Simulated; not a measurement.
# SiGeH2 (singlet): PBE, r2SCAN, B97M-V, PBE0, B3LYP over a scan of the distance Ge2–H4, cc-pVTZ, part 2 of 3

Gaussian basis; cc-pVTZ, all electrons in the functionals.

## 15. B97M-V, 1.541 Å

The input, in.yaml:

```yaml
crystal:
  periodic: [false, false, false]
  atoms:
    - {symbol: Si, position_ang: [0.000000, -0.003907, 1.566064]}
    - {symbol: Ge, position_ang: [0.000000, -0.023839, -0.584529]}
    - {symbol: H, position_ang: [0.000000, 1.326646, 0.522598]}
    - {symbol: H, position_ang: [0.000000, 0.500279, -2.034109]}
basis:
  gaussian: {orbitals: cc-pVTZ}
magnetization: {spin_polarized: true, initial_magnetization: 0}
hamiltonian: {xc: {name: B97M-V}}
```

Started as:

```sh
$ dft run in.yaml --threads 1 --pin off --events-out ev --progress --plain --max-ram 2816MiB --backend cpu
```

Standard output, shortened:

```text
Functional definition: B97M-V
  name "B97M-V"
  cite "Mardirossian & Head-Gordon, J. Chem. Phys. 142, 074111 (2015) doi:10.1063/1.4907719"
  cite "Becke, J. Chem. Phys. 107, 8554 (1997) doi:10.1063/1.475007"
  cite "Vydrov & Van Voorhis, J. Chem. Phys. 133, 244103 (2010) doi:10.1063/1.3521275"
  # Of w^i u^j: cxij and so on, Table III.
[...]
  gx(w, u) = cx00 + cx01*u + cx02*u^2 + (cx10 + cx11*u)*w
[...]
  gos(w, u) = cos00 + cos01*u + cos03*u^3 + cos10*w + cos32*w^3*u^2
[...]
      + integral(e_c_pw_mod_opposite_spin*gos(b97_w_opposite, b97_u_opposite)) + vv10(b, c)
752 factors; their error is unknown
[...]
mean field -64414.76938503 eV, -2367.1991130010 hartree, gradient 6.1e-5 eV, S^2 0.000000; 1 other end points of the search recorded, 0 dependent functions left out
reference -64414.76943046 eV, -2367.1991146707 hartree; 24, 24 occupied and 81, 81 virtual orbitals, 752 factors
Total energy: -64414.76943046 eV, -2367.1991146707 hartree
```

It took 8.5 s on 1 thread of AMD EPYC 7R13, shared host; peak memory 0.28 GiB.

From the report: ⟨S²⟩ of the determinant 0.000 (pure singlet: 0.00).

## 16. B97M-V, 1.725 Å

The input, in.yaml:

```yaml
crystal:
  periodic: [false, false, false]
  atoms:
    - {symbol: Si, position_ang: [0.000000, -0.004520, 1.567758]}
    - {symbol: Ge, position_ang: [0.000000, -0.024452, -0.582835]}
    - {symbol: H, position_ang: [0.000000, 1.326033, 0.524292]}
    - {symbol: H, position_ang: [0.000000, 0.562087, -2.205055]}
basis:
  gaussian: {orbitals: cc-pVTZ}
magnetization: {spin_polarized: true, initial_magnetization: 0}
hamiltonian: {xc: {name: B97M-V}}
```

Launched as before.

Standard output, shortened:

```text
Functional definition: B97M-V
  name "B97M-V"
  cite "Mardirossian & Head-Gordon, J. Chem. Phys. 142, 074111 (2015) doi:10.1063/1.4907719"
  cite "Becke, J. Chem. Phys. 107, 8554 (1997) doi:10.1063/1.475007"
  cite "Vydrov & Van Voorhis, J. Chem. Phys. 133, 244103 (2010) doi:10.1063/1.3521275"
  # Of w^i u^j: cxij and so on, Table III.
[...]
  gx(w, u) = cx00 + cx01*u + cx02*u^2 + (cx10 + cx11*u)*w
[...]
  gos(w, u) = cos00 + cos01*u + cos03*u^3 + cos10*w + cos32*w^3*u^2
[...]
      + integral(e_c_pw_mod_opposite_spin*gos(b97_w_opposite, b97_u_opposite)) + vv10(b, c)
752 factors; their error is unknown
[...]
mean field -64414.57343616 eV, -2367.1919120127 hartree, gradient 2.2e-5 eV, S^2 0.000000; 1 other end points of the search recorded, 0 dependent functions left out
reference -64414.57348175 eV, -2367.1919136881 hartree; 24, 24 occupied and 81, 81 virtual orbitals, 752 factors
Total energy: -64414.57348175 eV, -2367.1919136881 hartree
```

Wall time 8.5 s (1 thread of AMD EPYC 7R13, shared host); peak memory 0.28 GiB.

From the report: ⟨S²⟩ of the determinant 0.000 (pure singlet: 0.00).

From 1.541 Å: +4.5 kcal/mol.

## 17. B97M-V, 2.104 Å

The input, in.yaml:

```yaml
crystal:
  periodic: [false, false, false]
  atoms:
    - {symbol: Si, position_ang: [0.000000, -0.005784, 1.571254]}
    - {symbol: Ge, position_ang: [0.000000, -0.025716, -0.579339]}
    - {symbol: H, position_ang: [0.000000, 1.324769, 0.527788]}
    - {symbol: H, position_ang: [0.000000, 0.689691, -2.557977]}
basis:
  gaussian: {orbitals: cc-pVTZ}
magnetization: {spin_polarized: true, initial_magnetization: 0}
hamiltonian: {xc: {name: B97M-V}}
```

Same command.

Standard output, shortened:

```text
Functional definition: B97M-V
  name "B97M-V"
  cite "Mardirossian & Head-Gordon, J. Chem. Phys. 142, 074111 (2015) doi:10.1063/1.4907719"
  cite "Becke, J. Chem. Phys. 107, 8554 (1997) doi:10.1063/1.475007"
  cite "Vydrov & Van Voorhis, J. Chem. Phys. 133, 244103 (2010) doi:10.1063/1.3521275"
  # Of w^i u^j: cxij and so on, Table III.
[...]
  gx(w, u) = cx00 + cx01*u + cx02*u^2 + (cx10 + cx11*u)*w
[...]
  gos(w, u) = cos00 + cos01*u + cos03*u^3 + cos10*w + cos32*w^3*u^2
[...]
      + integral(e_c_pw_mod_opposite_spin*gos(b97_w_opposite, b97_u_opposite)) + vv10(b, c)
752 factors; their error is unknown
[...]
mean field -64413.66259748 eV, -2367.1584393089 hartree, gradient 2.7e-5 eV, S^2 0.000000; 5 other end points of the search recorded, 0 dependent functions left out
reference -64413.66264345 eV, -2367.1584409980 hartree; 24, 24 occupied and 81, 81 virtual orbitals, 752 factors
Total energy: -64413.66264345 eV, -2367.1584409980 hartree
```

It took 21 s on 1 thread of AMD EPYC 7R13, shared host; peak memory 0.33 GiB.

From the report: ⟨S²⟩ of the determinant 0.000 (pure singlet: 0.00).

From 1.541 Å: +25.5 kcal/mol.

## 18. B97M-V, 2.913 Å

The input, in.yaml:

```yaml
crystal:
  periodic: [false, false, false]
  atoms:
    - {symbol: Si, position_ang: [0.000000, -0.008483, 1.578718]}
    - {symbol: Ge, position_ang: [0.000000, -0.028415, -0.571875]}
    - {symbol: H, position_ang: [0.000000, 1.322070, 0.535252]}
    - {symbol: H, position_ang: [0.000000, 0.962071, -3.311311]}
basis:
  gaussian: {orbitals: cc-pVTZ}
magnetization: {spin_polarized: true, initial_magnetization: 0}
hamiltonian: {xc: {name: B97M-V}}
```

Launched as before.

Standard output, shortened:

```text
Functional definition: B97M-V
  name "B97M-V"
  cite "Mardirossian & Head-Gordon, J. Chem. Phys. 142, 074111 (2015) doi:10.1063/1.4907719"
  cite "Becke, J. Chem. Phys. 107, 8554 (1997) doi:10.1063/1.475007"
  cite "Vydrov & Van Voorhis, J. Chem. Phys. 133, 244103 (2010) doi:10.1063/1.3521275"
  # Of w^i u^j: cxij and so on, Table III.
[...]
  gx(w, u) = cx00 + cx01*u + cx02*u^2 + (cx10 + cx11*u)*w
[...]
  gos(w, u) = cos00 + cos01*u + cos03*u^3 + cos10*w + cos32*w^3*u^2
[...]
      + integral(e_c_pw_mod_opposite_spin*gos(b97_w_opposite, b97_u_opposite)) + vv10(b, c)
752 factors; their error is unknown
[...]
mean field -64412.10640821 eV, -2367.1012504077 hartree, gradient 7.3e-6 eV, S^2 0.656671; 11 other end points of the search recorded, 0 dependent functions left out
reference -64412.10645779 eV, -2367.1012522298 hartree; 24, 24 occupied and 81, 81 virtual orbitals, 752 factors
Total energy: -64412.10645779 eV, -2367.1012522298 hartree
```

Wall time 68 s (1 thread of AMD EPYC 7R13, shared host); peak memory 0.38 GiB.

From the report: ⟨S²⟩ of the determinant 0.657 (pure singlet: 0.00). The determinant of B97M-V (⟨S²⟩ 0.66) is far from a pure spin state, so its energy mixes those of several spin states; that is harmless only where they are near-degenerate.

From 1.541 Å: +61.4 kcal/mol.

## 19. B97M-V, 4.213 Å

The input, in.yaml:

```yaml
crystal:
  periodic: [false, false, false]
  atoms:
    - {symbol: Si, position_ang: [0.000000, -0.012819, 1.590712]}
    - {symbol: Ge, position_ang: [0.000000, -0.032751, -0.559881]}
    - {symbol: H, position_ang: [0.000000, 1.317734, 0.547246]}
    - {symbol: H, position_ang: [0.000000, 1.399763, -4.521859]}
basis:
  gaussian: {orbitals: cc-pVTZ}
magnetization: {spin_polarized: true, initial_magnetization: 0}
hamiltonian: {xc: {name: B97M-V}}
```

Launched as before.

Standard output, shortened:

```text
Functional definition: B97M-V
  name "B97M-V"
  cite "Mardirossian & Head-Gordon, J. Chem. Phys. 142, 074111 (2015) doi:10.1063/1.4907719"
  cite "Becke, J. Chem. Phys. 107, 8554 (1997) doi:10.1063/1.475007"
  cite "Vydrov & Van Voorhis, J. Chem. Phys. 133, 244103 (2010) doi:10.1063/1.3521275"
  # Of w^i u^j: cxij and so on, Table III.
[...]
  gx(w, u) = cx00 + cx01*u + cx02*u^2 + (cx10 + cx11*u)*w
[...]
  gos(w, u) = cos00 + cos01*u + cos03*u^3 + cos10*w + cos32*w^3*u^2
[...]
      + integral(e_c_pw_mod_opposite_spin*gos(b97_w_opposite, b97_u_opposite)) + vv10(b, c)
752 factors; their error is unknown
[...]
mean field -64411.86961189 eV, -2367.0925483035 hartree, gradient 3.8e-6 eV, S^2 1.003868; 11 other end points of the search recorded, 0 dependent functions left out
reference -64411.86967012 eV, -2367.0925504435 hartree; 24, 24 occupied and 81, 81 virtual orbitals, 752 factors
Total energy: -64411.86967012 eV, -2367.0925504435 hartree
```

Wall time 95 s (1 thread of AMD EPYC 7R13, shared host); peak memory 0.34 GiB.

From the report: ⟨S²⟩ of the determinant 1.004 (pure singlet: 0.00). The determinant of B97M-V (⟨S²⟩ 1.00) is far from a pure spin state, so its energy mixes those of several spin states; that is harmless only where they are near-degenerate.

From 1.541 Å: +66.9 kcal/mol.

## 20. PBE0, 1.409 Å

The input, in.yaml:

```yaml
crystal:
  periodic: [false, false, false]
  atoms:
    - {symbol: Si, position_ang: [0.000000, -0.003466, 1.564842]}
    - {symbol: Ge, position_ang: [0.000000, -0.023398, -0.585751]}
    - {symbol: H, position_ang: [0.000000, 1.327087, 0.521376]}
    - {symbol: H, position_ang: [0.000000, 0.455694, -1.910799]}
basis:
  gaussian: {orbitals: cc-pVTZ}
magnetization: {spin_polarized: true, initial_magnetization: 0}
hamiltonian: {xc: {name: PBE0}}
output: {orbitals: {seedname: orbitals}}
```

Launched as before.

Standard output, shortened:

```text
Functional definition: PBE0
  name "PBE0"
  cite "Adamo & Barone, J. Chem. Phys. 110, 6158 (1999) doi:10.1063/1.478522"
  cite "Perdew, Burke & Ernzerhof, Phys. Rev. Lett. 77, 3865 (1996) doi:10.1103/PhysRevLett.77.3865"
  parent pbe
[...]
818 factors; their error is unknown
[...]
mean field -64416.62452172 eV, -2367.2672880170 hartree, gradient 3.2e-5 eV, S^2 0.000000; 2 other end points of the search recorded, 0 dependent functions left out
reference -64416.62454387 eV, -2367.2672888310 hartree; 24, 24 occupied and 81, 81 virtual orbitals, 818 factors
Total energy: -64416.62454387 eV, -2367.2672888310 hartree
```

It took 3.5 s on 1 thread of AMD EPYC 7R13, shared host; peak memory 0.28 GiB.

From the report: ⟨S²⟩ of the determinant 0.000 (pure singlet: 0.00).

## 21. PBE0, 1.541 Å

The input, in.yaml:

```yaml
crystal:
  periodic: [false, false, false]
  atoms:
    - {symbol: Si, position_ang: [0.000000, -0.003907, 1.566064]}
    - {symbol: Ge, position_ang: [0.000000, -0.023839, -0.584529]}
    - {symbol: H, position_ang: [0.000000, 1.326646, 0.522598]}
    - {symbol: H, position_ang: [0.000000, 0.500279, -2.034109]}
basis:
  gaussian: {orbitals: cc-pVTZ}
magnetization: {spin_polarized: true, initial_magnetization: 0}
hamiltonian: {xc: {name: PBE0}}
output: {forces: true, orbitals: {seedname: orbitals}}
```

Launched as before.

Standard output, shortened:

```text
Functional definition: PBE0
  name "PBE0"
  cite "Adamo & Barone, J. Chem. Phys. 110, 6158 (1999) doi:10.1063/1.478522"
  cite "Perdew, Burke & Ernzerhof, Phys. Rev. Lett. 77, 3865 (1996) doi:10.1103/PhysRevLett.77.3865"
  parent pbe
[...]
818 factors; their error is unknown
[...]
mean field -64416.79128796 eV, -2367.2734165631 hartree, gradient 3.6e-5 eV, S^2 0.000000; 2 other end points of the search recorded, 0 dependent functions left out
[...]
Total energy: -64416.79131028 eV, -2367.2734173834 hartree
Atom 0 at     0.000000    -0.003907     1.566064 Å, force     0.000000    -0.025706     0.096379 eV/Å
Atom 1 at     0.000000    -0.023839    -0.584529 Å, force    -0.000000     0.002361    -0.098066 eV/Å
Atom 2 at     0.000000     1.326646     0.522598 Å, force    -0.000000     0.030731    -0.016166 eV/Å
Atom 3 at     0.000000     0.500279    -2.034109 Å, force     0.000000    -0.007386     0.017853 eV/Å
Dipole moment:    -0.000000    -0.003575    -0.223509 e Å
```

Run time: 4 s. Hardware: 1 thread of AMD EPYC 7R13, shared host; peak memory 0.28 GiB.

From the report: ⟨S²⟩ of the determinant 0.000 (pure singlet: 0.00).

## 22. PBE0, 1.725 Å

The input, in.yaml:

```yaml
crystal:
  periodic: [false, false, false]
  atoms:
    - {symbol: Si, position_ang: [0.000000, -0.004520, 1.567758]}
    - {symbol: Ge, position_ang: [0.000000, -0.024452, -0.582835]}
    - {symbol: H, position_ang: [0.000000, 1.326033, 0.524292]}
    - {symbol: H, position_ang: [0.000000, 0.562087, -2.205055]}
basis:
  gaussian: {orbitals: cc-pVTZ}
magnetization: {spin_polarized: true, initial_magnetization: 0}
hamiltonian: {xc: {name: PBE0}}
output: {forces: true, orbitals: {seedname: orbitals}}
```

Launched as before.

Standard output, shortened:

```text
Functional definition: PBE0
  name "PBE0"
  cite "Adamo & Barone, J. Chem. Phys. 110, 6158 (1999) doi:10.1063/1.478522"
  cite "Perdew, Burke & Ernzerhof, Phys. Rev. Lett. 77, 3865 (1996) doi:10.1103/PhysRevLett.77.3865"
  parent pbe
[...]
818 factors; their error is unknown
[...]
mean field -64416.58457671 eV, -2367.2658200649 hartree, gradient 3.8e-5 eV, S^2 0.000000; 2 other end points of the search recorded, 0 dependent functions left out
[...]
Total energy: -64416.58459926 eV, -2367.2658208937 hartree
Atom 0 at     0.000000    -0.004520     1.567758 Å, force     0.000000     0.020273     0.156036 eV/Å
Atom 1 at     0.000000    -0.024452    -0.582835 Å, force    -0.000000     0.585549    -2.038043 eV/Å
Atom 2 at     0.000000     1.326033     0.524292 Å, force    -0.000000     0.040917     0.040671 eV/Å
Atom 3 at     0.000000     0.562087    -2.205055 Å, force     0.000000    -0.646739     1.841336 eV/Å
Dipole moment:    -0.000000    -0.011997    -0.154031 e Å
```

Run time: 3.9 s. Hardware: 1 thread of AMD EPYC 7R13, shared host; peak memory 0.28 GiB.

From the report: ⟨S²⟩ of the determinant 0.000 (pure singlet: 0.00).

From 1.541 Å: +4.8 kcal/mol.

## 23. PBE0, 2.104 Å

The input, in.yaml:

```yaml
crystal:
  periodic: [false, false, false]
  atoms:
    - {symbol: Si, position_ang: [0.000000, -0.005784, 1.571254]}
    - {symbol: Ge, position_ang: [0.000000, -0.025716, -0.579339]}
    - {symbol: H, position_ang: [0.000000, 1.324769, 0.527788]}
    - {symbol: H, position_ang: [0.000000, 0.689691, -2.557977]}
basis:
  gaussian: {orbitals: cc-pVTZ}
magnetization: {spin_polarized: true, initial_magnetization: 0}
hamiltonian: {xc: {name: PBE0}}
output: {orbitals: {seedname: orbitals}}
```

The command is unchanged.

Standard output, shortened:

```text
Functional definition: PBE0
  name "PBE0"
  cite "Adamo & Barone, J. Chem. Phys. 110, 6158 (1999) doi:10.1063/1.478522"
  cite "Perdew, Burke & Ernzerhof, Phys. Rev. Lett. 77, 3865 (1996) doi:10.1103/PhysRevLett.77.3865"
  parent pbe
[...]
818 factors; their error is unknown
[...]
mean field -64415.60414447 eV, -2367.2297898447 hartree, gradient 4.3e-5 eV, S^2 0.000000; 3 other end points of the search recorded, 0 dependent functions left out
reference -64415.60416686 eV, -2367.2297906673 hartree; 24, 24 occupied and 81, 81 virtual orbitals, 818 factors
Total energy: -64415.60416686 eV, -2367.2297906673 hartree
```

It took 4.2 s on 1 thread of AMD EPYC 7R13, shared host; peak memory 0.28 GiB.

From the report: ⟨S²⟩ of the determinant 0.000 (pure singlet: 0.00).

From 1.541 Å: +27.4 kcal/mol.

Orbitals, density, ELF and potential are computed afterwards from the orbital file.

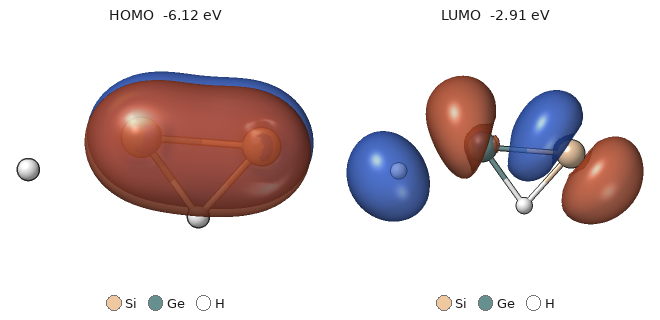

PBE0/cc-pVTZ orbitals (alpha spin) near the gap, drawn at the value that encloses 70 % of each; the two colours are the two signs.

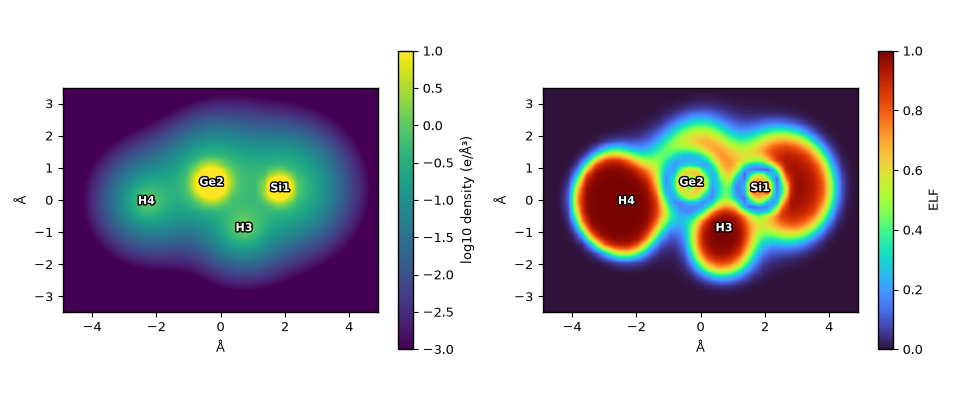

Density (left) and ELF (right) in a plane through or near 4 of the atoms.

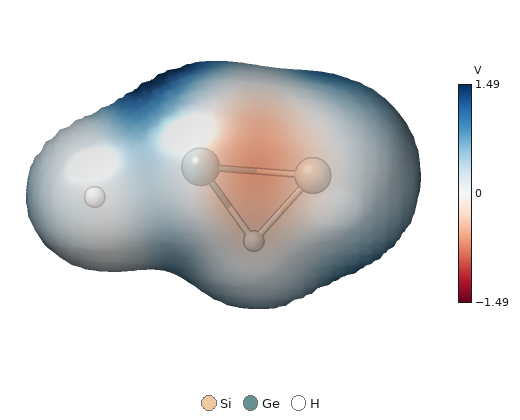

Electrostatic potential on the surface of density 0.002 e/bohr³; red is low, blue high. It runs from -0.62 V near Si1 to 1.49 V near Ge2.

## 24. PBE0, 2.913 Å

The input, in.yaml:

```yaml
crystal:
  periodic: [false, false, false]
  atoms:
    - {symbol: Si, position_ang: [0.000000, -0.008483, 1.578718]}
    - {symbol: Ge, position_ang: [0.000000, -0.028415, -0.571875]}
    - {symbol: H, position_ang: [0.000000, 1.322070, 0.535252]}
    - {symbol: H, position_ang: [0.000000, 0.962071, -3.311311]}
basis:
  gaussian: {orbitals: cc-pVTZ}
magnetization: {spin_polarized: true, initial_magnetization: 0}
hamiltonian: {xc: {name: PBE0}}
output: {forces: true, orbitals: {seedname: orbitals}}
```

The command is unchanged.

Standard output, shortened:

```text
Functional definition: PBE0
  name "PBE0"
  cite "Adamo & Barone, J. Chem. Phys. 110, 6158 (1999) doi:10.1063/1.478522"
  cite "Perdew, Burke & Ernzerhof, Phys. Rev. Lett. 77, 3865 (1996) doi:10.1103/PhysRevLett.77.3865"
  parent pbe
[...]
818 factors; their error is unknown
[...]
mean field -64414.26460292 eV, -2367.1805626007 hartree, gradient 8.8e-6 eV, S^2 0.847045; 7 other end points of the search recorded, 0 dependent functions left out
[...]
Total energy: -64414.26462700 eV, -2367.1805634854 hartree
Atom 0 at     0.000000    -0.008483     1.578718 Å, force    -0.000000     0.158230     0.607294 eV/Å
Atom 1 at     0.000000    -0.028415    -0.571875 Å, force     0.000000     0.011933    -1.300908 eV/Å
Atom 2 at     0.000000     1.322070     0.535252 Å, force    -0.000000    -0.006813     0.225313 eV/Å
Atom 3 at     0.000000     0.962071    -3.311311 Å, force    -0.000000    -0.163350     0.468300 eV/Å
Dipole moment:     0.000000    -0.005333    -0.003934 e Å
```

Run time: 17 s. Hardware: 1 thread of AMD EPYC 7R13, shared host; peak memory 0.35 GiB.

From the report: ⟨S²⟩ of the determinant 0.847 (pure singlet: 0.00). The determinant of PBE0 (⟨S²⟩ 0.85) is far from a pure spin state, so its energy mixes those of several spin states; that is harmless only where they are near-degenerate.

From 1.541 Å: +58.3 kcal/mol.

## 25. PBE0, 4.213 Å

The input, in.yaml:

```yaml
crystal:
  periodic: [false, false, false]
  atoms:
    - {symbol: Si, position_ang: [0.000000, -0.012819, 1.590712]}
    - {symbol: Ge, position_ang: [0.000000, -0.032751, -0.559881]}
    - {symbol: H, position_ang: [0.000000, 1.317734, 0.547246]}
    - {symbol: H, position_ang: [0.000000, 1.399763, -4.521859]}
basis:
  gaussian: {orbitals: cc-pVTZ}
magnetization: {spin_polarized: true, initial_magnetization: 0}
hamiltonian: {xc: {name: PBE0}}
output: {orbitals: {seedname: orbitals}}
```

Launched as before.

Standard output, shortened:

```text
Functional definition: PBE0
  name "PBE0"
  cite "Adamo & Barone, J. Chem. Phys. 110, 6158 (1999) doi:10.1063/1.478522"
  cite "Perdew, Burke & Ernzerhof, Phys. Rev. Lett. 77, 3865 (1996) doi:10.1103/PhysRevLett.77.3865"
  parent pbe
[...]
818 factors; their error is unknown
[...]
mean field -64414.09159236 eV, -2367.1742045797 hartree, gradient 8.5e-6 eV, S^2 1.007485; 6 other end points of the search recorded, 0 dependent functions left out
reference -64414.09161957 eV, -2367.1742055798 hartree; 24, 24 occupied and 81, 81 virtual orbitals, 818 factors
Total energy: -64414.09161957 eV, -2367.1742055798 hartree
```

Run time: 17 s. Hardware: 1 thread of AMD EPYC 7R13, shared host; peak memory 0.4 GiB.

From the report: ⟨S²⟩ of the determinant 1.007 (pure singlet: 0.00). The determinant of PBE0 (⟨S²⟩ 1.01) is far from a pure spin state, so its energy mixes those of several spin states; that is harmless only where they are near-degenerate.

From 1.541 Å: +62.3 kcal/mol.

## 26. B3LYP, 1.409 Å

The input, in.yaml:

```yaml
crystal:
  periodic: [false, false, false]
  atoms:
    - {symbol: Si, position_ang: [0.000000, -0.003466, 1.564842]}
    - {symbol: Ge, position_ang: [0.000000, -0.023398, -0.585751]}
    - {symbol: H, position_ang: [0.000000, 1.327087, 0.521376]}
    - {symbol: H, position_ang: [0.000000, 0.455694, -1.910799]}
basis:
  gaussian: {orbitals: cc-pVTZ}
magnetization: {spin_polarized: true, initial_magnetization: 0}
hamiltonian: {xc: {name: B3LYP}}
```

Launched as before.

Standard output, shortened:

```text
Functional definition: B3LYP
  name "B3LYP"
  cite "Stephens, Devlin, Chabalowski & Frisch, J. Phys. Chem. 98, 11623 (1994) doi:10.1021/j100096a001"
  cite "Becke, Phys. Rev. A 38, 3098 (1988) doi:10.1103/PhysRevA.38.3098"
  cite "Lee, Yang & Parr, Phys. Rev. B 37, 785 (1988) doi:10.1103/PhysRevB.37.785"
  cite "Vosko, Wilk & Nusair, Can. J. Phys. 58, 1200 (1980) doi:10.1139/p80-159"
[...]
818 factors; their error is unknown
[...]
mean field -64428.97555237 eV, -2367.7211800214 hartree, gradient 2.4e-5 eV, S^2 0.000000; 1 other end points of the search recorded, 0 dependent functions left out
reference -64428.97574533 eV, -2367.7211871125 hartree; 24, 24 occupied and 81, 81 virtual orbitals, 818 factors
Total energy: -64428.97574533 eV, -2367.7211871125 hartree
```

It took 3.1 s on 1 thread of AMD EPYC 7R13, shared host; peak memory 0.28 GiB.

From the report: ⟨S²⟩ of the determinant 0.000 (pure singlet: 0.00).

## 27. B3LYP, 1.541 Å

The input, in.yaml:

```yaml
crystal:
  periodic: [false, false, false]
  atoms:
    - {symbol: Si, position_ang: [0.000000, -0.003907, 1.566064]}
    - {symbol: Ge, position_ang: [0.000000, -0.023839, -0.584529]}
    - {symbol: H, position_ang: [0.000000, 1.326646, 0.522598]}
    - {symbol: H, position_ang: [0.000000, 0.500279, -2.034109]}
basis:
  gaussian: {orbitals: cc-pVTZ}
magnetization: {spin_polarized: true, initial_magnetization: 0}
hamiltonian: {xc: {name: B3LYP}}
```

Same command.

Standard output, shortened:

```text
Functional definition: B3LYP
  name "B3LYP"
  cite "Stephens, Devlin, Chabalowski & Frisch, J. Phys. Chem. 98, 11623 (1994) doi:10.1021/j100096a001"
  cite "Becke, Phys. Rev. A 38, 3098 (1988) doi:10.1103/PhysRevA.38.3098"
  cite "Lee, Yang & Parr, Phys. Rev. B 37, 785 (1988) doi:10.1103/PhysRevB.37.785"
  cite "Vosko, Wilk & Nusair, Can. J. Phys. 58, 1200 (1980) doi:10.1139/p80-159"
[...]
818 factors; their error is unknown
[...]
mean field -64429.14716668 eV, -2367.7274867310 hartree, gradient 2.5e-6 eV, S^2 0.000000; 1 other end points of the search recorded, 0 dependent functions left out
reference -64429.14736119 eV, -2367.7274938791 hartree; 24, 24 occupied and 81, 81 virtual orbitals, 818 factors
Total energy: -64429.14736119 eV, -2367.7274938791 hartree
```

Wall time 3 s (1 thread of AMD EPYC 7R13, shared host); peak memory 0.28 GiB.

From the report: ⟨S²⟩ of the determinant 0.000 (pure singlet: 0.00).

(Continued in part 3 of 3.)
